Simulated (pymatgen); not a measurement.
# X-ray and neutron powder patterns of LiCuO₂

LiCuO₂, monoclinic, space group Cm (No. 8), a = 10.054 Å, b = 2.736 Å, c = 7.387 Å and β = 120.6° (computed by DFT). The two patterns below are simulations from the same structure, for Co Kα₁ radiation (1.7890 Å) and neutrons of 2.41 Å (without magnetic scattering). The axis Q = 4π sin θ/λ doesn’t depend on the wavelength, so lines of the same planes stand at the same place.

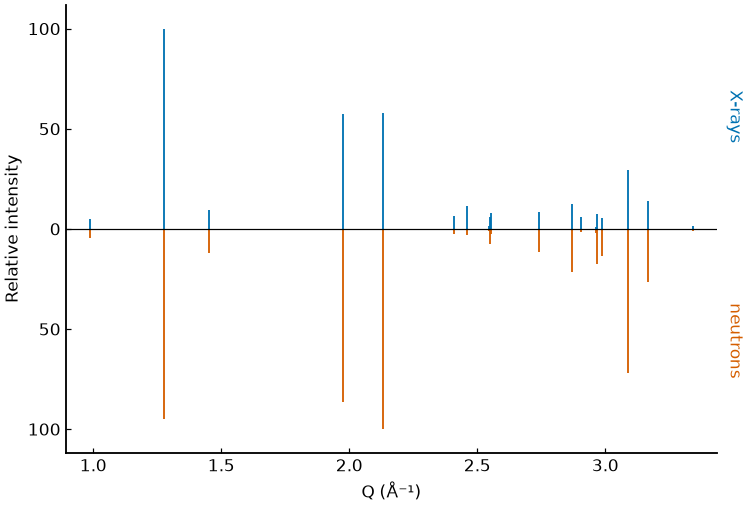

In the range that both cover, (201̄) (d = 4.930 Å) is the strongest line with X-rays and (201) (d = 2.948 Å) with neutrons. (312̄) goes from 29 % with X-rays to 72 % with neutrons. X-rays scatter from electrons, so Cu with 29 of them outweighs Li with 3, and the atoms' scattering falls off towards high Q. Neutrons scatter from nuclei, without such a fall-off, and with scattering lengths that have nothing to do with the number of electrons: 7.7 fm for Cu, 5.8 fm for O and −1.9 fm for Li. The negative sign of Li means a phase opposite to that of the other nuclei. Both patterns are scaled to their strongest line in the range shown; lines under about 0.5 % are missing. Whether LiCuO₂ takes this structure at room conditions isn't tested here.

Run times and hardware (pymatgen, LiCuO2), all on 1 thread of Arm Neoverse V2, shared host:

| run | wall time |
| --- | --- |
| X-ray powder pattern | 1.2 s |
| neutron powder pattern | 1.2 s |
